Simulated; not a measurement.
# Al2H (quartet): the correlation ladder at distance Al1–H3 = 2.970 Å, 6-31G, part 2 of 2

Gaussian basis; 6-31G, core rule «outside noble gas», up to 10 orbitals frozen.

### Step 11. CCSDTQ on UHF

Input file in.yaml:

```yaml
crystal:
  periodic: [false, false, false]
  atoms:
    - {symbol: Al, position_ang: [0.000000, 0.000000, -0.203195]}
    - {symbol: Al, position_ang: [0.000000, 0.000000, -2.563611]}
    - {symbol: H, position_ang: [0.000000, 0.000000, 2.766805]}
basis:
  gaussian: {orbitals: 6-31G}
magnetization: {spin_polarized: true, initial_magnetization: 3}
correlation: {method: ccsdtq, electrons: outside_noble_gas}
```

Started as:

```
dft run in.yaml --threads 1 --pin off --events-out ev --progress --plain --max-ram 2393MiB
```

What it wrote, cut to the lines that bear on the results:

```text
Functional definition: HF
  name "HF"
  cite "Fock, Z. Phys. 61, 126 (1930) doi:10.1007/BF01340294"
  parent pbe
[...]
539 factors; integrals over basis functions are off by at most 7.1e-8 eV
[...]
mean field -13176.15920876 eV, -484.2149198006 hartree, gradient 3.3e-6 eV, S^2 4.242988; 25 other end points of the search recorded, 0 dependent functions left out
determinant -13176.15920876 eV, -484.2149198006 hartree, with singles and doubles -13178.16408850 eV, -484.2885977719 hartree
determinant -13175.93643214 eV, -484.2067329108 hartree, with singles and doubles -13178.09354921 eV, -484.2860055007 hartree
determinant -13175.80815773 eV, -484.2020189129 hartree, with singles and doubles -13177.34537413 eV, -484.2585105739 hartree
determinant -13175.68454538 eV, -484.1974762430 hartree, with singles and doubles -13177.62449691 eV, -484.2687681468 hartree
[...]
determinant -13175.68454538 eV, -484.1974762430 hartree, with singles and doubles -13177.62437324 eV, -484.2687636020 hartree
determinant -13175.86145223 eV, -484.2039774496 hartree, with singles and doubles -13178.17671294 eV, -484.2890617117 hartree
determinant -13175.86145223 eV, -484.2039774496 hartree, with singles and doubles -13178.19248233 eV, -484.2896412260 hartree
determinant -13174.71223525 eV, -484.1617445048 hartree, with singles and doubles -13177.84366141 eV, -484.2768222935 hartree
10 core orbitals not correlated: weight in the atoms' cores, before any rotation towards them, 1.000 or more for the frozen orbitals, at most 0.000 for the correlated occupied ones
reference -13176.15920876 eV, -484.2149198006 hartree; 5, 2 occupied and 13, 16 virtual orbitals, 539 factors
second order -1.19337834 eV of doubles, -0.00000000 eV of singles
cycle   1  -1.53429565 eV  change   -3.4e-1 eV  update   9.4e-2
[...]
cycle  31  -2.19491855 eV  change    2.8e-7 eV  update   8.3e-7
Total energy: -13178.35412732 eV, -484.2955815696 hartree
```

It took 92 s on 1 thread of Intel Xeon at 2.50GHz, shared host.

From the report: ⟨S²⟩ of the determinant 4.243 (pure quartet: 3.75); correlation -2.1949 eV; T1 0.102; largest double amplitude 0.21.

### Step 12. CASSCF and MRCISD+Q, 5 electrons in 5 orbitals

in.yaml, as its differences from that of step 11:

```diff
@@ -8,3 +8,3 @@
   gaussian: {orbitals: 6-31G}
-magnetization: {spin_polarized: true, initial_magnetization: 3}
-correlation: {method: ccsdtq, electrons: outside_noble_gas}
+magnetization: {spin_polarized: false, initial_magnetization: 3}
+correlation: {method: fic_mrcisd_q, electrons: outside_noble_gas, active_space: {window: {electrons: 5, orbitals: 5}}}
```

Same command.

What it wrote, cut to the lines that bear on the results:

```text
Functional definition: HF
  name "HF"
  cite "Fock, Z. Phys. 61, 126 (1930) doi:10.1007/BF01340294"
  parent pbe
[...]
308 factors; integrals over basis functions are off by at most 1.3e-4 eV
[...]
mean field -13175.81672082 eV, -484.2023336008 hartree, gradient 9.5e-7 eV, S^2 3.750000; 9 other end points of the search recorded, 0 dependent functions left out
reference -13175.81672082 eV, -484.2023336008 hartree; 15, 12 occupied and 13, 16 virtual orbitals, 308 factors
state -13176.44947257 eV, -484.2255867986 hartree
contracted CI cycle   1: correlation 0.00000000 eV, 0.0000000000 hartree, residual 5.93e0 eV
contracted CI cycle   2: correlation -1.61818223 eV, -0.0594671001 hartree, residual 1.34e0 eV
contracted CI cycle   3: correlation -1.70312844 eV, -0.0625888157 hartree, residual 4.23e-1 eV
contracted CI cycle   4: correlation -1.71080206 eV, -0.0628708159 hartree, residual 1.74e-1 eV
contracted CI cycle   5: correlation -1.71191131 eV, -0.0629115801 hartree, residual 7.29e-2 eV
contracted CI cycle   6: correlation -1.71210863 eV, -0.0629188315 hartree, residual 3.52e-2 eV
contracted CI cycle   7: correlation -1.71215599 eV, -0.0629205721 hartree, residual 1.65e-2 eV
contracted CI cycle   8: correlation -1.71216598 eV, -0.0629209392 hartree, residual 6.38e-3 eV
contracted CI cycle   9: correlation -1.71216742 eV, -0.0629209920 hartree, residual 2.19e-3 eV
contracted CI cycle  10: correlation -1.71216758 eV, -0.0629209980 hartree, residual 7.10e-4 eV
state -13176.44947257 eV, -484.2255867986 hartree; corrected -13178.33567476 eV, -484.2949034508 hartree
Total energy: -13178.33567476 eV, -484.2949034508 hartree
```

It took 4.9 s on 1 thread of Intel Xeon at 2.50GHz, shared host.

From the report: 11 determinants; active occupations 1.79, 1.00, 1.00, 1.00, 0.21.

### Step 13. CASSCF and NEVPT2, 5 electrons in 5 orbitals

in.yaml, as its differences from that of step 12:

```diff
@@ -9,2 +9,2 @@
 magnetization: {spin_polarized: false, initial_magnetization: 3}
-correlation: {method: fic_mrcisd_q, electrons: outside_noble_gas, active_space: {window: {electrons: 5, orbitals: 5}}}
+correlation: {method: sc_nevpt2, electrons: outside_noble_gas, active_space: {window: {electrons: 5, orbitals: 5}}}
```

Launched as before.

What it wrote:

```text
Functional definition: HF
  name "HF"
  cite "Fock, Z. Phys. 61, 126 (1930) doi:10.1007/BF01340294"
  parent pbe
  exchange = exact_x
  correlation = 0
308 factors; integrals over basis functions are off by at most 1.3e-4 eV
mean field evaluation 1: about -13175.0128 eV, gradient 4.7e0 eV
mean field evaluation 2: about -13175.0194 eV, gradient 4.7e0 eV
mean field evaluation 4: about -13175.7922 eV, gradient 1.3e0 eV
mean field evaluation 8: about -13175.8160 eV, gradient 1.7e-1 eV
mean field evaluation 16: about -13175.6100 eV, gradient 2.6e-1 eV
mean field evaluation 32: about -13175.8214 eV, gradient 2.5e-1 eV
mean field evaluation 64: about -13175.6131 eV, gradient 1.2e-2 eV
mean field -13175.81672082 eV, -484.2023336008 hartree, gradient 9.5e-7 eV, S^2 3.750000; 9 other end points of the search recorded, 0 dependent functions left out
reference -13175.81672082 eV, -484.2023336008 hartree; 15, 12 occupied and 13, 16 virtual orbitals, 308 factors
state -13176.44947257 eV, -484.2255867986 hartree
state -13176.44947257 eV, -484.2255867986 hartree; corrected -13177.72069508 eV, -484.2723033641 hartree
Total energy: -13177.72069508 eV, -484.2723033641 hartree
```

It took 4 s on 1 thread of Intel Xeon at 2.50GHz, shared host.

From the report: 11 determinants; active occupations 1.79, 1.00, 1.00, 1.00, 0.21.

### Step 14. CASSCF and MRCISD+Q, 7 electrons in 9 orbitals

in.yaml, as its differences from that of step 13:

```diff
@@ -9,2 +9,2 @@
 magnetization: {spin_polarized: false, initial_magnetization: 3}
-correlation: {method: sc_nevpt2, electrons: outside_noble_gas, active_space: {window: {electrons: 5, orbitals: 5}}}
+correlation: {method: fic_mrcisd_q, electrons: outside_noble_gas, active_space: {window: {electrons: 7, orbitals: 9}, shells: [{species: Al, l: s, shell: 3}, {species: Al, l: p, shell: 3}, {species: H, l: s, shell: 1}]}}
```

Launched as before.

What it wrote, cut to the lines that bear on the results:

```text
Functional definition: HF
  name "HF"
  cite "Fock, Z. Phys. 61, 126 (1930) doi:10.1007/BF01340294"
  parent pbe
[...]
539 factors; integrals over basis functions are off by at most 7.1e-8 eV
[...]
mean field -13175.81682400 eV, -484.2023373925 hartree, gradient 8.5e-7 eV, S^2 3.750000; 9 other end points of the search recorded, 0 dependent functions left out
reference -13175.81682400 eV, -484.2023373925 hartree; 15, 12 occupied and 13, 16 virtual orbitals, 539 factors
state -13177.85059215 eV, -484.2770769935 hartree
contracted CI cycle   1: correlation 0.00000000 eV, 0.0000000000 hartree, residual 3.36e0 eV
contracted CI cycle   2: correlation -0.46781116 eV, -0.0171917431 hartree, residual 7.94e-1 eV
contracted CI cycle   3: correlation -0.48985139 eV, -0.0180017064 hartree, residual 1.93e-1 eV
contracted CI cycle   4: correlation -0.49104893 eV, -0.0180457152 hartree, residual 4.81e-2 eV
contracted CI cycle   5: correlation -0.49111790 eV, -0.0180482498 hartree, residual 1.12e-2 eV
contracted CI cycle   6: correlation -0.49112145 eV, -0.0180483805 hartree, residual 3.10e-3 eV
contracted CI cycle   7: correlation -0.49112169 eV, -0.0180483891 hartree, residual 8.16e-4 eV
state -13177.85059215 eV, -484.2770769935 hartree; corrected -13178.35373634 eV, -484.2955672015 hartree
Total energy: -13178.35373634 eV, -484.2955672015 hartree
Checks for a lower state left out: starts, orbital_swaps
```

Wall time 14 s (1 thread of Intel Xeon at 2.50GHz, shared host); peak memory 0.33 GiB.

From the report: 1,184 determinants; active occupations 1.96, 1.79, 1.00, 0.97, 0.97, 0.17, 0.06, 0.06, 0.02.

### Step 15. CASSCF and MRCISD+Q(relaxed), 7 electrons in 9 orbitals

Input file in.yaml:

```yaml
crystal:
  periodic: [false, false, false]
  atoms:
    - {symbol: Al, position_ang: [0.000000, 0.000000, -0.203195]}
    - {symbol: Al, position_ang: [0.000000, 0.000000, -2.563611]}
    - {symbol: H, position_ang: [0.000000, 0.000000, 2.766805]}
basis:
  gaussian: {orbitals: 6-31G}
magnetization: {spin_polarized: false, initial_magnetization: 3}
correlation: {method: fic_mrcisd_q_relaxed, electrons: outside_noble_gas, active_space: {window: {electrons: 7, orbitals: 9}, shells: [{species: Al, l: s, shell: 3}, {species: Al, l: p, shell: 3}, {species: H, l: s, shell: 1}]}}
```

Same command.

What it wrote, cut to the lines that bear on the results:

```text
Functional definition: HF
  name "HF"
  cite "Fock, Z. Phys. 61, 126 (1930) doi:10.1007/BF01340294"
  parent pbe
[...]
539 factors; integrals over basis functions are off by at most 7.1e-8 eV
[...]
mean field -13175.81682400 eV, -484.2023373925 hartree, gradient 8.5e-7 eV, S^2 3.750000; 9 other end points of the search recorded, 0 dependent functions left out
reference -13175.81682400 eV, -484.2023373925 hartree; 15, 12 occupied and 13, 16 virtual orbitals, 539 factors
state -13177.85059215 eV, -484.2770769935 hartree
contracted CI cycle   1: correlation 0.00000000 eV, 0.0000000000 hartree, residual 3.36e0 eV
contracted CI cycle   2: correlation -0.46781116 eV, -0.0171917431 hartree, residual 8.53e-1 eV
contracted CI cycle   3: correlation -0.49215799 eV, -0.0180864726 hartree, residual 3.59e-1 eV
contracted CI cycle   4: correlation -0.49607008 eV, -0.0182302393 hartree, residual 1.51e-1 eV
contracted CI cycle   5: correlation -0.49672986 eV, -0.0182544857 hartree, residual 6.64e-2 eV
contracted CI cycle   6: correlation -0.49686873 eV, -0.0182595891 hartree, residual 2.82e-2 eV
contracted CI cycle   7: correlation -0.49689372 eV, -0.0182605074 hartree, residual 1.20e-2 eV
contracted CI cycle   8: correlation -0.49689919 eV, -0.0182607085 hartree, residual 6.44e-3 eV
contracted CI cycle   9: correlation -0.49690093 eV, -0.0182607725 hartree, residual 4.12e-3 eV
contracted CI cycle  10: correlation -0.49690167 eV, -0.0182607996 hartree, residual 2.54e-3 eV
contracted CI cycle  11: correlation -0.49690198 eV, -0.0182608110 hartree, residual 1.82e-3 eV
contracted CI cycle  12: correlation -0.49690216 eV, -0.0182608174 hartree, residual 1.50e-3 eV
contracted CI cycle  13: correlation -0.49690228 eV, -0.0182608218 hartree, residual 1.07e-3 eV
state -13177.85059215 eV, -484.2770769935 hartree; corrected -13178.35992596 eV, -484.2957946660 hartree
Total energy: -13178.35992596 eV, -484.2957946660 hartree
Checks for a lower state left out: starts, orbital_swaps
```

It took 18 s on 1 thread of Intel Xeon at 2.50GHz, shared host; peak memory 0.33 GiB.

From the report: 1,184 determinants; active occupations 1.96, 1.79, 1.00, 0.97, 0.97, 0.17, 0.06, 0.06, 0.02.

### Step 16. CASSCF and NEVPT2, 7 electrons in 9 orbitals

Input file in.yaml:

```yaml
crystal:
  periodic: [false, false, false]
  atoms:
    - {symbol: Al, position_ang: [0.000000, 0.000000, -0.203195]}
    - {symbol: Al, position_ang: [0.000000, 0.000000, -2.563611]}
    - {symbol: H, position_ang: [0.000000, 0.000000, 2.766805]}
basis:
  gaussian: {orbitals: 6-31G}
magnetization: {spin_polarized: false, initial_magnetization: 3}
correlation: {method: sc_nevpt2, electrons: outside_noble_gas, active_space: {window: {electrons: 7, orbitals: 9}, shells: [{species: Al, l: s, shell: 3}, {species: Al, l: p, shell: 3}, {species: H, l: s, shell: 1}]}}
```

The command is unchanged.

What it wrote, cut to the lines that bear on the results:

```text
Functional definition: HF
  name "HF"
  cite "Fock, Z. Phys. 61, 126 (1930) doi:10.1007/BF01340294"
  parent pbe
[...]
539 factors; integrals over basis functions are off by at most 7.1e-8 eV
[...]
mean field -13175.81682400 eV, -484.2023373925 hartree, gradient 8.5e-7 eV, S^2 3.750000; 9 other end points of the search recorded, 0 dependent functions left out
reference -13175.81682400 eV, -484.2023373925 hartree; 15, 12 occupied and 13, 16 virtual orbitals, 539 factors
state -13177.85059215 eV, -484.2770769935 hartree
state -13177.85059215 eV, -484.2770769935 hartree; corrected -13178.19603556 eV, -484.2897718048 hartree
Total energy: -13178.19603556 eV, -484.2897718048 hartree
Checks for a lower state left out: starts, orbital_swaps
```

It took 13 s on 1 thread of Intel Xeon at 2.50GHz, shared host.

From the report: 1,184 determinants; active occupations 1.96, 1.79, 1.00, 0.97, 0.97, 0.17, 0.06, 0.06, 0.02.

### Step 17. Full CI

Input file in.yaml:

```yaml
crystal:
  periodic: [false, false, false]
  atoms:
    - {symbol: Al, position_ang: [0.000000, 0.000000, -0.203195]}
    - {symbol: Al, position_ang: [0.000000, 0.000000, -2.563611]}
    - {symbol: H, position_ang: [0.000000, 0.000000, 2.766805]}
basis:
  gaussian: {orbitals: 6-31G}
magnetization: {spin_polarized: false, initial_magnetization: 3}
correlation: {method: fci, electrons: outside_noble_gas}
```

The command is unchanged.

What it wrote, cut to the lines that bear on the results:

```text
Functional definition: HF
  name "HF"
  cite "Fock, Z. Phys. 61, 126 (1930) doi:10.1007/BF01340294"
  parent pbe
[...]
539 factors; integrals over basis functions are off by at most 7.1e-8 eV
[...]
mean field -13175.81682400 eV, -484.2023373925 hartree, gradient 8.5e-7 eV, S^2 3.750000; 9 other end points of the search recorded, 0 dependent functions left out
[...]
determinant -13175.81682400 eV, -484.2023373925 hartree, with singles and doubles -13178.18365060 eV, -484.2893166657 hartree
determinant -13175.61320906 eV, -484.1948546817 hartree, with singles and doubles -13177.61813711 eV, -484.2685344283 hartree
10 core orbitals not correlated: weight in the atoms' cores, before any rotation towards them, 1.000 or more for the frozen orbitals, at most 0.000 for the correlated occupied ones
reference -13175.81682400 eV, -484.2023373925 hartree; 5, 2 occupied and 13, 16 virtual orbitals, 539 factors
state -13178.35570175 eV, -484.2956394291 hartree
Total energy: -13178.35570175 eV, -484.2956394291 hartree
```

Run time: 27 s. Hardware: 1 thread of Intel Xeon at 2.50GHz, shared host.

From the report: 331,072 determinants, symmetry A2.

### Step 18. Natural occupations

Natural occupations of the FCI state about the gap (report; correlated orbitals 1 to 10): 1.945, 1.787, 1.002, 0.968, 0.968, 0.166, 0.058, 0.058, 0.020, 0.008. The count of effectively unpaired electrons, Σ n²(2 − n)², is 3.27; a single determinant of this spin has 3.

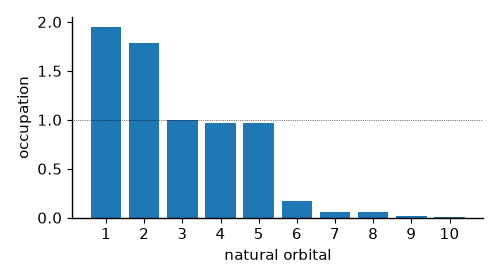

Natural occupations of the FCI state.

### Step 19. Misses and costs

The yardstick is full CI for this spin, exact in this basis with these frozen cores. Rows without a time come out of other runs: HF, MP2 and CCSD of CCSD(T), CCSDT of CCSDT(Q), CASSCF and MRCISD of the multireference runs.

Differences are taken before rounding.

```tsv
method	energy from the lowest RHF (kcal/mol)	from FCI (kcal/mol)	time
RHF	0.00	+58.55	
UHF	-7.90	+50.65	
RMP2	-39.52	+19.03	
UMP2	-35.42	+23.13	
CISD	-52.74	+5.81	5 s
RCCSD	-54.91	+3.64	
UCCSD	-54.57	+3.98	
RCCSD(T)	-57.31	+1.24	10 s
UCCSD(T)	-56.90	+1.65	25 s
BCCD(T)	-57.17	+1.38	14 s
RCCSDT	-58.12	+0.43	
UCCSDT	-58.14	+0.42	
CISDTQ	-58.46	+0.09	24 s
RCCSDT(Q)	-58.41	+0.14	23 s
UCCSDT(Q)	-58.42	+0.13	41 s
RCCSDTQ	-58.52	+0.03	75 s
UCCSDTQ	-58.51	+0.04	92 s
CASSCF pair	-14.59	+43.96	
NEVPT2 pair	-43.91	+14.64	4 s
MRCISD pair	-54.08	+4.48	
MRCISD+Q pair	-58.09	+0.46	4.9 s
CASSCF valence	-46.90	+11.65	
NEVPT2 valence	-54.87	+3.68	13 s
MRCISD valence	-58.23	+0.32	
MRCISD+Q valence	-58.50	+0.05	14 s
MRCISD+Q(relaxed) valence	-58.65	-0.10	18 s
FCI	-58.55	0	27 s
```

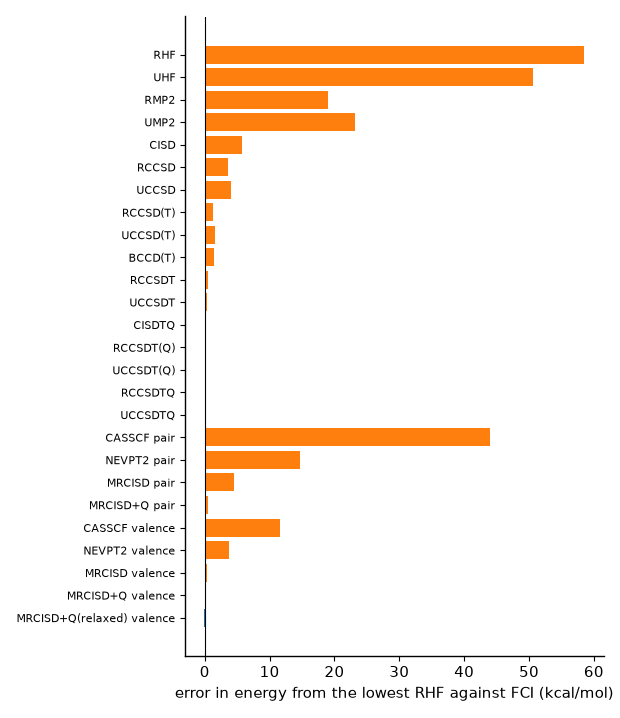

How far each level lands from FCI.

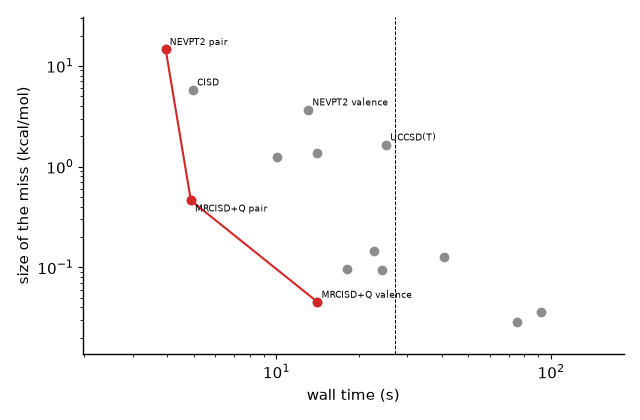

Accuracy for the time spent; red marks the levels that beat every quicker one drawn (of those quicker than the yardstick), and the dashed line is the time of FCI. Only those levels and the largest misses are named. Times are from a shared host.

### Step 20. Results

This closing draws on all 2 parts.

```
                         quantity                                                                                                                                       value
         FCI below the RHF energy                                                                                                                                  -2.5390 eV
                    RMP2 from FCI                                                                                                                             +19.03 kcal/mol
                    UMP2 from FCI                                                                                                                             +23.13 kcal/mol
                   RCCSD from FCI                                                                                                                              +3.64 kcal/mol
                RCCSD(T) from FCI                                                                                                                              +1.24 kcal/mol
                UCCSD(T) from FCI                                                                                                                              +1.65 kcal/mol
               RCCSDT(Q) from FCI                                                                                                                              +0.14 kcal/mol
               UCCSDT(Q) from FCI                                                                                                                              +0.13 kcal/mol
             NEVPT2 pair from FCI                                                                                                                             +14.64 kcal/mol
           MRCISD+Q pair from FCI                                                                                                                              +0.46 kcal/mol
          NEVPT2 valence from FCI                                                                                                                              +3.68 kcal/mol
levels within 1 kcal/mol (43 meV)  RCCSDT, UCCSDT, CISDTQ, RCCSDT(Q), UCCSDT(Q), RCCSDTQ, UCCSDTQ, MRCISD+Q pair, MRCISD valence, MRCISD+Q valence, MRCISD+Q(relaxed) valence
                    T1 diagnostic                                                                                                                                       0.047
   effectively unpaired electrons                                                                                                                                        3.27
```

In words: RCCSD(T) lands +1.24 kcal/mol from the yardstick (2.1 % of the correlation energy). MRCISD+Q(relaxed) valence falls below full CI: the +Q correction isn't variational, and the cores differ from full CI's. The occupations show some static correlation. Of the multireference levels listed MRCISD+Q valence comes nearest in total energy (+0.05 kcal/mol), which doesn't show that its space is the better one. These misses are within one basis, not against nature; the frozen cores of restricted and unrestricted runs differ, which can shift their rows.

For cost: MRCISD+Q valence gets within 0.05 kcal/mol in 14 s, where FCI took 27 s; the quickest level in the cost chart, NEVPT2 pair, takes 4 s and misses by 14.64 kcal/mol.
